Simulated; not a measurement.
# CaLa2S4 (I-42d): the host for defect calculations, part 2 of 3

Before any defect goes in: CaLa2S4 (I-42d) at rest, and how it screens a charge.

Plane-wave PAW DFT, PBEsol; relaxation of the host's cell and atoms; PAW set soft_1 (the session's first sound run).

So far: Starting point; Host cell relaxation. The relaxed cell has a = 8.547, c = 8.593 Å (conventional setting).

**3. Dielectric tensors of the host**

The response to a uniform electric field gives the electronic dielectric tensor.

This step: plane-wave PAW DFPT, PBEsol; dielectric tensors, Born charges and zone-centre modes of the host; PAW set soft_1.

The input, eps/input.yaml:

```yaml
crystal:
  lattice:
    - [-4.2736006223, 4.2736006223, 4.2965617594]
    - [4.2736006223, -4.2736006223, 4.2965617594]
    - [4.2736006223, 4.2736006223, -4.2965617594]
  atoms:
    - { symbol: Ca, position: [0.0, 0.0, 0.0] }
    - { symbol: Ca, position: [0.75, 0.25, 0.5] }
    - { symbol: La, position: [0.875, 0.4955702412, 0.1205702412] }
    - { symbol: La, position: [0.5044297588, 0.625, 0.3794297588] }
    - { symbol: La, position: [0.375, 0.7544297588, 0.8794297588] }
    - { symbol: La, position: [0.2455702412, 0.125, 0.6205702412] }
    - { symbol: S, position: [0.1231054503, 0.3751893999, 0.8971813318] }
    - { symbol: S, position: [0.1251893999, 0.3731054503, 0.3971813318] }
    - { symbol: S, position: [0.6248106001, 0.5219919319, 0.7479160504] }
    - { symbol: S, position: [0.9759241185, 0.7280080681, 0.6028186682] }
    - { symbol: S, position: [0.2719919319, 0.8748106001, 0.2479160504] }
    - { symbol: S, position: [0.6268945497, 0.0240758815, 0.7520839496] }
    - { symbol: S, position: [0.7740758815, 0.8768945497, 0.2520839496] }
    - { symbol: S, position: [0.4780080681, 0.2259241185, 0.1028186682] }
basis:
  ecutwfc: 420
hamiltonian:
  xc: pbesol
  pseudopotentials: { kind: paw, paw: { folder: soft_1 }, xc_functional: pbe }
kpoints:
  mp_grid: { grid: [4, 4, 4] }
scf:
  occupations: { method: fixed }
  max_iter: 100
phonons:
  method: dfpt
  dielectric: true
  rigid_motions: translations
```

Launch:

```bash
> dft run input.yaml --threads 4 --pin off --max-ram 15073MiB --backend cpu --events-out ev --progress --plain --runs-dir out
```

Numbers of over 12 decimals in the logs are rounded to 6 here.

Log:

```text
[...]
Crystal: 14 atoms, lattice volume = 313.884 Å³
Basis set: ecut = 420 eV, 6115 PW (Γ), exchange–correlation on 120×120×120 points (8 copies of the dense FFT grid, shifted against one another)
Bands: 70, of which v1, the nominal top of the filled ones, is band 56 counted from 1 (55 counted from 0)
Symmetry: 8 space group operations
k-points: 36 of 64 (irreducible under 1 space group operation, time reversal used)
[...]
SCF iter   1: F=—  HF=-35345.152323 eV  |F-HF|=—  |Δ(HF+E_count)|=         —  Δρ=3.17e-2  dr2=4.93e0  ethr=3.10e-3  ⟨swp⟩=7.2  Hψ=9356  notcnv=0  defer=327
[...]
SCF iter  10: F=-35343.813986 eV  HF=-35343.813986 eV  |F-HF|=0.00e0  |Δ(HF+E_count)|=  6.55e-11  Δρ=8.86e-8  dr2=2.88e-11  ethr=1.00e-12  ⟨swp⟩=29.6  Hψ=24370  notcnv=0
SCF 1 converged in 10 iterations: F = -35343.813986 eV  dr2 = 2.88e-11
[...]
NSCF: frozen V_eff on 3 k-points
DFPT response loops at Γ: preconditioner auto → Resta (q_TF=auto, 2.298 Å⁻¹)  ε∞=5.6 (no band partly filled); β = 1.00, the filter's whole step (`scf.mixing.beta` (0.50) is not read by the response loops at its default; [...]
── the response to a field inside a basis, on 4×4×4 k-points: an SCF that follows is theirs, and a resumed run solves both again ──
Bands: 57, of which v1, the nominal top of the filled ones, is band 56 counted from 1 (55 counted from 0)
k-points: 11 of 64 (time reversal used)
[...]
Eigensolver: Dense (11 Hₖ)
SCF iter   1: F=—  HF=-35343.262983 eV  |F-HF|=—  |Δ(HF+E_count)|=         —  Δρ=5.00e-4  dr2=3.28e-4  ethr=1.00e-1
[...]
SCF iter   5: F=-35343.263077 eV  HF=-35343.263077 eV  |F-HF|=2.65e-9  |Δ(HF+E_count)|=   1.46e-7  Δρ=1.54e-6  dr2=9.63e-9  ethr=2.28e-10
SCF 1 converged in 5 iterations: F = -35343.263077 eV  dr2 = 9.63e-9
[...]
SCF converged after 10 iterations
Free energy (F): -35343.813986 eV
[...]
Internal energy: -35343.813986 eV  (E = F + TS)
E sigma→0 (E₀):  -35343.813986 eV
Fermi energy:    8.946255 eV
[...]
--- Band table (eV; the first three rows and the last of 36) ---
[...]
[... further k-points left out ...]
--- Phonons (Γ-DFPT): 8 representative perturbations + reference, on 36 of 64 k-points (Σ response iterations 32) ---
  k mesh reduced under 1 symmetry operation, with k and −k counted as one. Each operation leaves every solved perturbation unchanged. A smaller set is not considered because the run solves the response to a homogeneous field
  ASR residual: 5.224e-5 → 0.000e0 eV/Å²; symmetrization residual: 5.607e-6 eV/Å²
  ASR residual per site (eV/Å²): 4.22e-5 4.22e-5 3.16e-5 3.16e-5 3.16e-5 3.16e-5 5.22e-5 5.22e-5 5.22e-5 5.22e-5 5.22e-5 5.22e-5 5.22e-5 5.22e-5
  Γ frequencies (cm⁻¹): 0.00 0.00 0.00 91.79 92.96 96.02 96.02 97.91 100.49 123.08 123.08 133.72 139.35 143.70 143.70 155.00 159.60 159.60 172.01 176.93 177.14 188.17 188.17 195.45 195.45 199.50 205.60 205.60 214.96 214.96 218.57 226.47 226.79 234.15 234.15 [...]
  ε∞ (high-frequency dielectric tensor):
        7.842086     0.000000    -0.000000
        0.000000     7.842086    -0.000000
       -0.000000    -0.000000     7.912210
  ε⁰ (static dielectric tensor: ions relaxed, cell fixed):
       19.333178     0.000000    -0.000000
        0.000000    19.333178    -0.000000
       -0.000000    -0.000000    21.069062
  ε⁰ − ε∞ (ionic part):
       11.491093     0.000000    -0.000000
        0.000000    11.491093    -0.000000
       -0.000000    -0.000000    13.156851
  softest optical mode at Γ: 91.79 cm⁻¹; the repairs (sum rule, projections) moved no ω² at Γ by more than (1.62 cm⁻¹)²
  Born effective charges Z* (e; rows j = field, columns β = displacement):
    site 0:
         2.45658   -0.06223   -0.00000
         0.06223    2.45658   -0.00000
        -0.00000    0.00000    2.76916
    site 1:
         2.45658    0.06223   -0.00000
        -0.06223    2.45658    0.00000
        -0.00000    0.00000    2.76916
    site 2:
         3.94898   -0.00000   -0.00000
        -0.00000    4.34725    0.21304
        -0.00000    0.16850    3.97207
    site 3:
         4.34725   -0.00000   -0.21304
        -0.00000    3.94898    0.00000
        -0.16850    0.00000    3.97207
    site 4:
         3.94898    0.00000   -0.00000
         0.00000    4.34725   -0.21304
        -0.00000   -0.16850    3.97207
    site 5:
         4.34725    0.00000    0.21304
         0.00000    3.94898   -0.00000
         0.16850    0.00000    3.97207
    site 6:
        -3.02973   -0.08462    0.22837
        -0.09220   -2.34668    0.15097
         0.40054    0.04123   -2.67832
    site 7:
        -2.34668   -0.09220    0.15097
        -0.08462   -3.02973    0.22837
         0.04123    0.40054   -2.67832
    site 8:
        -2.34668    0.09220   -0.15097
         0.08462   -3.02973    0.22837
        -0.04123    0.40054   -2.67832
    site 9:
        -2.34668   -0.09220   -0.15097
        -0.08462   -3.02973   -0.22837
        -0.04123   -0.40054   -2.67832
    site 10:
        -3.02973    0.08462    0.22837
[...]
site 11:
[...]
site 12:
[...]
site 13:
[...]
Z* charge neutrality: 9.110e-2 e pre-enforcement
  solved inside a basis spanned on kpoints, on 4×4×4 k-points, its susceptibility summed on 8×8×8: ε∞ is read to err by 2.8e-2, Z* by 3.5e-2 e (field_mesh: kpoints solves on kpoints); Z* is corrected for what the basis lacks
  optical modes at Γ without the LO–TO term, one row a degenerate level:
      ω (cm⁻¹)  modes    IR ((D/Å)²/amu)
[...]
optical modes at Γ + LO–TO along q̂ = [1.0000, 0.0000, 0.0000]:
      ω (cm⁻¹)  modes    IR ((D/Å)²/amu)
[...]
optical modes at Γ + LO–TO along q̂ = [0.0000, 1.0000, 0.0000]:
      ω (cm⁻¹)  modes    IR ((D/Å)²/amu)
[...]
optical modes at Γ + LO–TO along q̂ = [0.0000, 0.0000, 1.0000]:
      ω (cm⁻¹)  modes    IR ((D/Å)²/amu)
[...]
214.96      2            13.4564
        216.35      1             0.2659
        226.47      1             0.0000
        226.79      1             0.0000
        234.15      2             6.8204
        247.68      1             0.0000
        251.44      1             0.0000
        257.82      1             0.0000
        264.31      1             0.0000
        284.13      2             2.1031
        286.65      1             0.0000
        296.60      1            60.3169
```

Run time: 3.6 min. Hardware: 4 threads of Intel Xeon 6975P-C (Granite Rapids), shared host; peak memory 4.1 GiB.

Electronic dielectric tensor:

```
7.84 0.00 0.00
0.00 7.84 0.00
0.00 0.00 7.91
```

Static dielectric tensor:

```
19.33  0.00  0.00
 0.00 19.33  0.00
 0.00  0.00 21.07
```

The principal values of the electronic dielectric tensor are 7.84, 7.84 and 7.91. The principal values of the static dielectric tensor are 19.33, 19.33 and 21.07.

**4. Primitive cell on a dense mesh**

A dense mesh gives the host's converged energy, against which the supercell's sampling is tested.

This step: plane-wave PAW DFT, PBEsol; single point of the host's primitive cell on a dense mesh; PAW set soft_1.

dense/input.yaml, as its differences from eps/input.yaml of step 3:

```diff
@@ -22,2 +22,3 @@
   ecutwfc: 420
+  xc_grid: 2
 hamiltonian:
@@ -26,9 +27,5 @@
 kpoints:
-  mp_grid: { grid: [4, 4, 4] }
+  mp_grid: { grid: [5, 5, 5] }
 scf:
-  occupations: { method: fixed }
-  max_iter: 100
-phonons:
-  method: dfpt
-  dielectric: true
-  rigid_motions: translations
+  occupations: { method: fermi_dirac, width: 0.01 }
+  max_iter: 80
```

Log:

```text
[...]
Crystal: 14 atoms, lattice volume = 313.884 Å³
Basis set: ecut = 420 eV, 6115 PW (Γ), exchange–correlation on 100×100×100 points (8 copies of the dense FFT grid, shifted against one another)
Bands: 70, of which v1, the nominal top of the filled ones, is band 56 counted from 1 (55 counted from 0)
Symmetry: 8 space group operations
[...]
k-points: 18 of 125 (time reversal used)
[...]
SCF iter   1: F=—  HF=-35345.151354 eV  |F-HF|=—  |Δ(HF+E_count)|=         —  Δρ=3.16e-2  dr2=4.88e0  ethr=3.10e-3  ⟨swp⟩=8.7  Hψ=5869  notcnv=0
[...]
SCF iter   8: F=-35343.814090 eV  HF=-35343.814090 eV  |F-HF|=6.11e-10  |Δ(HF+E_count)|=   1.19e-7  Δρ=2.26e-6  dr2=1.80e-8  ethr=2.80e-10  ⟨swp⟩=3.0  Hψ=2635  notcnv=0
SCF 1 converged in 8 iterations: F = -35343.814090 eV  dr2 = 1.80e-8
[...]
SCF converged after 8 iterations
Free energy (F): -35343.814090 eV
[...]
Internal energy: -35343.814090 eV  (E = F + TS)
E sigma→0 (E₀):  -35343.814090 eV
Fermi energy:    9.895345 eV
[...]
```

It took 4.5 s on 4 threads; peak memory 0.97 GiB; 17 s of CPU time.

**5. Self-consistent run**

This step: plane-wave PAW DFT, PBEsol; single point of the defect-free supercell, a test of its k-points; PAW set soft_1.

System of this step: CaLa2S4 (I-42d). The structure is tetragonal, space group I-42d (No. 122). The conventional cell has a = 8.547 Å, b = 8.547 Å, c = 8.593 Å, α = 90.00°, β = 90.00°, γ = 90.00°. Ca has 8 S at 2.86 to 3.06 Å nearest. Nearest to La lie 8 S at 2.88 to 3.09 Å. Nearest to S lie 2 Ca at 2.86 to 3.06 Å and 4 La at 2.88 to 3.09 Å. Farther neighbours and most contacts between anions are not listed.

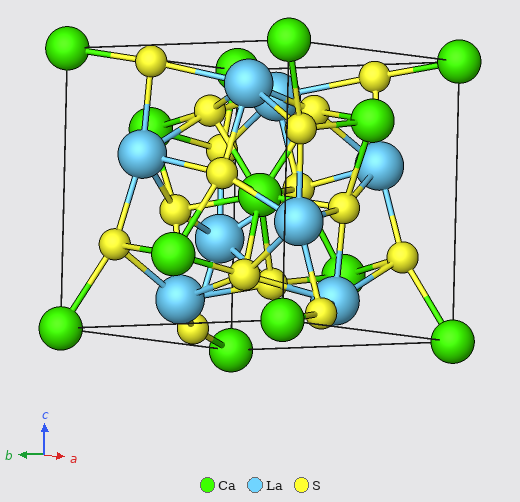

The cell of this step (calcium green, lanthanum blue, sulfur yellow). Some periodic images of atoms are drawn too.

The input, pristine.sampling/input.yaml:

```yaml
crystal:
  lattice:
    - [8.5472012447, 0.0, 0.0]
    - [0.0, 8.5472012447, 0.0]
    - [0.0, 0.0, 8.5931235187]
  atoms:
    - { symbol: Ca, position: [0.0, 0.0, 0.0] }
    - { symbol: Ca, position: [0.5, 0.5, 0.5] }
    - { symbol: Ca, position: [0.0, 0.5, 0.25] }
    - { symbol: Ca, position: [0.5, 0.0, 0.75] }
    - { symbol: La, position: [0.3705702412, 0.75, 0.125] }
    - { symbol: La, position: [0.8705702412, 0.25, 0.625] }
    - { symbol: La, position: [0.25, 0.1294297588, 0.375] }
    - { symbol: La, position: [0.75, 0.6294297588, 0.875] }
    - { symbol: La, position: [0.1294297588, 0.75, 0.625] }
    - { symbol: La, position: [0.6294297588, 0.25, 0.125] }
    - { symbol: La, position: [0.25, 0.3705702412, 0.875] }
    - { symbol: La, position: [0.75, 0.8705702412, 0.375] }
    - { symbol: S, position: [0.0746326407, 0.8225486911, 0.3005567592] }
    - { symbol: S, position: [0.5746326407, 0.3225486911, 0.8005567592] }
    - { symbol: S, position: [0.3225486911, 0.0746326407, 0.0505567592] }
    - { symbol: S, position: [0.8225486911, 0.5746326407, 0.5505567592] }
    - { symbol: S, position: [0.3225486911, 0.4253673593, 0.1994432408] }
    - { symbol: S, position: [0.8225486911, 0.9253673593, 0.6994432408] }
    - { symbol: S, position: [0.1774513089, 0.4253673593, 0.5505567592] }
    - { symbol: S, position: [0.6774513089, 0.9253673593, 0.0505567592] }
    - { symbol: S, position: [0.4253673593, 0.8225486911, 0.4494432408] }
    - { symbol: S, position: [0.9253673593, 0.3225486911, 0.9494432408] }
    - { symbol: S, position: [0.0746326407, 0.6774513089, 0.9494432408] }
    - { symbol: S, position: [0.5746326407, 0.1774513089, 0.4494432408] }
    - { symbol: S, position: [0.1774513089, 0.0746326407, 0.6994432408] }
    - { symbol: S, position: [0.6774513089, 0.5746326407, 0.1994432408] }
    - { symbol: S, position: [0.4253673593, 0.6774513089, 0.8005567592] }
    - { symbol: S, position: [0.9253673593, 0.1774513089, 0.3005567592] }
basis:
  ecutwfc: 420
  xc_grid: 2
hamiltonian:
  xc: pbesol
  pseudopotentials: { kind: paw, paw: { folder: soft_1 }, xc_functional: pbe }
kpoints:
  mp_grid: { grid: [1, 1, 1] }
scf:
  occupations: { method: fermi_dirac, width: 0.01 }
  max_iter: 80
```

Log:

```text
[...]
Crystal: 28 atoms, lattice volume = 627.768 Å³
Basis set: ecut = 420 eV, 12245 PW (Γ), exchange–correlation on 120×120×120 points (8 copies of the dense FFT grid, shifted against one another)
Bands: 140, of which v1, the nominal top of the filled ones, is band 112 counted from 1 (111 counted from 0)
Symmetry: 16 space group operations
[...]
k-points: 1
[...]
SCF iter   1: F=—  HF=-70686.580347 eV  |F-HF|=—  |Δ(HF+E_count)|=         —  Δρ=3.16e-2  dr2=9.60e0  ethr=3.10e-3  ⟨swp⟩=9.0  Hψ=637  notcnv=0
[...]
SCF iter   8: F=-70684.083197 eV  HF=-70684.083197 eV  |F-HF|=5.75e-9  |Δ(HF+E_count)|=   6.58e-7  Δρ=2.70e-6  dr2=5.57e-8  ethr=2.80e-10  ⟨swp⟩=4.0  Hψ=358  notcnv=0
SCF 1 converged in 8 iterations: F = -70684.083197 eV  dr2 = 5.57e-8
[...]
SCF converged after 8 iterations
Free energy (F): -70684.083197 eV
[...]
Internal energy: -70684.083197 eV  (E = F + TS)
E sigma→0 (E₀):  -70684.083197 eV
Fermi energy:    9.938796 eV
[...]
```

The job ended after 1.1 s (4 threads; peak memory 0.68 GiB).

This step gave:

```yaml
energy_over_dense_mesh: 0.1266 eV/atom
```

**6. Defect free supercell relaxed from its symmetric sites**

This cell, the one that will hold the defects, is built from the relaxed host. Its coarser k-points can move the atoms a little, so it is relaxed from the symmetric sites, as the reference for the test of stability.

This step: plane-wave PAW DFT, PBEsol; relaxation of the defect-free supercell from its symmetric sites; PAW set soft_1.

pristine.symmetric/input.yaml, as its differences from pristine.sampling/input.yaml of step 5:

```diff
@@ -41,3 +41,3 @@
 kpoints:
-  mp_grid: { grid: [1, 1, 1] }
+  mp_grid: { grid: [2, 2, 2], shift: [0.5, 0.5, 0.5] }
 scf:
@@ -45 +45,12 @@
   max_iter: 80
+output:
+  forces: true
+relax:
+  f_tol: 0.01
+  max_steps: 60
+  escape_saddle: false
+checkpoint:
+  write: "../pristine.symmetric.run"
+  compress: false
+  write_wavefunctions: false
+  write_every: 100000
```

Log:

```text
[...]
Crystal: 28 atoms, lattice volume = 627.768 Å³
Basis set: ecut = 420 eV, 12245 PW (Γ), exchange–correlation on 120×120×120 points (8 copies of the dense FFT grid, shifted against one another)
Bands: 140, of which v1, the nominal top of the filled ones, is band 112 counted from 1 (111 counted from 0)
Symmetry: 16 space group operations
[...]
k-points: 1 of 8 (time reversal used)
[...]
SCF iter   1: F=—  HF=-70690.375865 eV  |F-HF|=—  |Δ(HF+E_count)|=         —  Δρ=3.16e-2  dr2=9.75e0  ethr=3.10e-3  ⟨swp⟩=10.0  Hψ=658  notcnv=0
[...]
SCF iter   7: F=-70687.698584 eV  HF=-70687.698584 eV  |F-HF|=1.16e-7  |Δ(HF+E_count)|=   6.44e-6  Δρ=1.04e-5  dr2=8.29e-7  ethr=1.12e-9  ⟨swp⟩=6.0  Hψ=528  notcnv=0
SCF 1 converged in 7 iterations: F = -70687.698584 eV  dr2 = 8.29e-7
[...]
relax step   1: F+E_penalty+E_count = -70687.69858371 eV  Δ(F+E_penalty+E_count) = +0.000e0 eV  max|allowed force component| = 8.735e-3 eV/Å  Δτ_max = 0.0000 Å  (7 SCF iters, dr2 threshold 2.50e-6 eV, accepted)
[...]
SCF iter   3: F=-70687.698584 eV  HF=-70687.698584 eV  |F-HF|=6.40e-10  |Δ(HF+E_count)|=   1.08e-7  Δρ=1.14e-6  dr2=1.13e-8  ethr=4.46e-11  ⟨swp⟩=3.0  Hψ=489  notcnv=0
SCF 2 converged in 3 iterations: F = -70687.698584 eV  dr2 = 1.13e-8
relax step   2: F+E_penalty+E_count = -70687.69858382 eV  Δ(F+E_penalty+E_count) = -1.112e-7 eV  max|allowed force component| = 8.728e-3 eV/Å  Δτ_max = 0.0000 Å  (3 SCF iters, accepted)
SCF converged after 3 iterations
Free energy (F): -70687.698584 eV
[...]
Internal energy: -70687.698584 eV  (E = F + TS)
E sigma→0 (E₀):  -70687.698584 eV
Fermi energy:    9.905279 eV
[...]
--- Forces (eV/Å), atoms counted from 1 ---
  atom   1  Ca    -0.00000000     0.00000000    -0.00000000
  atom   2  Ca    -0.00000000     0.00000000    -0.00000000
  atom   3  Ca    -0.00000000    -0.00000000    -0.00000000
  atom   4  Ca    -0.00000000    -0.00000000    -0.00000000
  atom   5  La     0.00108774     0.00000000     0.00000000
  atom   6  La     0.00108774     0.00000000     0.00000000
  atom   7  La     0.00000000    -0.00108774    -0.00000000
  atom   8  La     0.00000000    -0.00108774     0.00000000
  atom   9  La    -0.00108774    -0.00000000     0.00000000
  atom  10  La    -0.00108774    -0.00000000    -0.00000000
  atom  11  La     0.00000000     0.00108774     0.00000000
  atom  12  La     0.00000000     0.00108774    -0.00000000
  atom  13  S      0.00872761     0.00104529    -0.00048111
  atom  14  S      0.00872761     0.00104529    -0.00048111
  atom  15  S      0.00104529     0.00872761    -0.00048111
  atom  16  S      0.00104529     0.00872761    -0.00048111
  atom  17  S      0.00104529    -0.00872761     0.00048111
  atom  18  S      0.00104529    -0.00872761     0.00048111
  atom  19  S     -0.00104529    -0.00872761    -0.00048111
  atom  20  S     -0.00104529    -0.00872761    -0.00048111
  atom  21  S     -0.00872761     0.00104529     0.00048111
  atom  22  S     -0.00872761     0.00104529     0.00048111
  atom  23  S      0.00872761    -0.00104529     0.00048111
  atom  24  S      0.00872761    -0.00104529     0.00048111
  atom  25  S     -0.00104529     0.00872761     0.00048111
  atom  26  S     -0.00104529     0.00872761     0.00048111
  atom  27  S     -0.00872761    -0.00104529    -0.00048111
  atom  28  S     -0.00872761    -0.00104529    -0.00048111
  max |Σ_I F_I| component: 1.76e-17 eV/Å
--- Relaxed structure (2 steps of the walk, 2 accepted, 0 SCFs on fresh bases) ---
  F+E_penalty+E_count = -70687.69858382 eV   max|allowed force component| = 8.728e-3 eV/Å
  atoms:
    - { symbol: Ca, position: [0.0, 0.0, 0.0] }
    - { symbol: Ca, position: [0.5, 0.5, 0.500000] }
    - { symbol: Ca, position: [0.0, 0.5, 0.250000] }
    - { symbol: Ca, position: [0.5, 0.0, 0.750000] }
    - { symbol: La, position: [0.3705702412, 0.75, 0.125000] }
    - { symbol: La, position: [0.870570, 0.25, 0.625000] }
    - { symbol: La, position: [0.25, 0.1294297588, 0.375000] }
    - { symbol: La, position: [0.75, 0.6294297588, 0.875000] }
    - { symbol: La, position: [0.1294297588, 0.75, 0.625000] }
    - { symbol: La, position: [0.6294297588, 0.25, 0.125000] }
    - { symbol: La, position: [0.25, 0.3705702412, 0.875000] }
    - { symbol: La, position: [0.75, 0.870570, 0.375000] }
    - { symbol: S, position: [0.0746326407, 0.8225486911, 0.300557] }
    - { symbol: S, position: [0.5746326407, 0.3225486911, 0.800557] }
    - { symbol: S, position: [0.3225486911, 0.0746326407, 0.050557] }
    - { symbol: S, position: [0.8225486911, 0.5746326407, 0.550557] }
    - { symbol: S, position: [0.3225486911, 0.4253673593, 0.199443] }
    - { symbol: S, position: [0.8225486911, 0.925367, 0.699443] }
    - { symbol: S, position: [0.1774513089, 0.4253673593, 0.550557] }
    - { symbol: S, position: [0.6774513089, 0.925367, 0.050557] }
    - { symbol: S, position: [0.4253673593, 0.8225486911, 0.449443] }
    - { symbol: S, position: [0.925367, 0.3225486911, 0.949443] }
    - { symbol: S, position: [0.0746326407, 0.6774513089, 0.949443] }
    - { symbol: S, position: [0.5746326407, 0.1774513089, 0.449443] }
    - { symbol: S, position: [0.1774513089, 0.0746326407, 0.699443] }
    - { symbol: S, position: [0.6774513089, 0.5746326407, 0.199443] }
    - { symbol: S, position: [0.4253673593, 0.6774513089, 0.800557] }
    - { symbol: S, position: [0.925367, 0.1774513089, 0.300557] }
```

Elapsed: 2.7 s, on 4 threads; peak memory 0.88 GiB; 9.4 s of CPU time.

Hardly anything moved in the relaxation; the energy changed by under 0.2 meV an atom.

(Continued in part 3 of 3.)

[Logs are printed without paths, hosts, clocks, repeated set-up lines and the standing remarks that a program may print on its own settings, such as how far it seeks lower states.]

[Hosts, paths, dates, database ids (printed as entryN), source tags and the programs' standing remarks are cut or masked in the printed files.]

[Runs of the host that timed out are not shown.]

[For some hosts the program warned that the k-mesh of the response run may be too coarse for force constants and the static dielectric constant; such warnings are not always shown.]
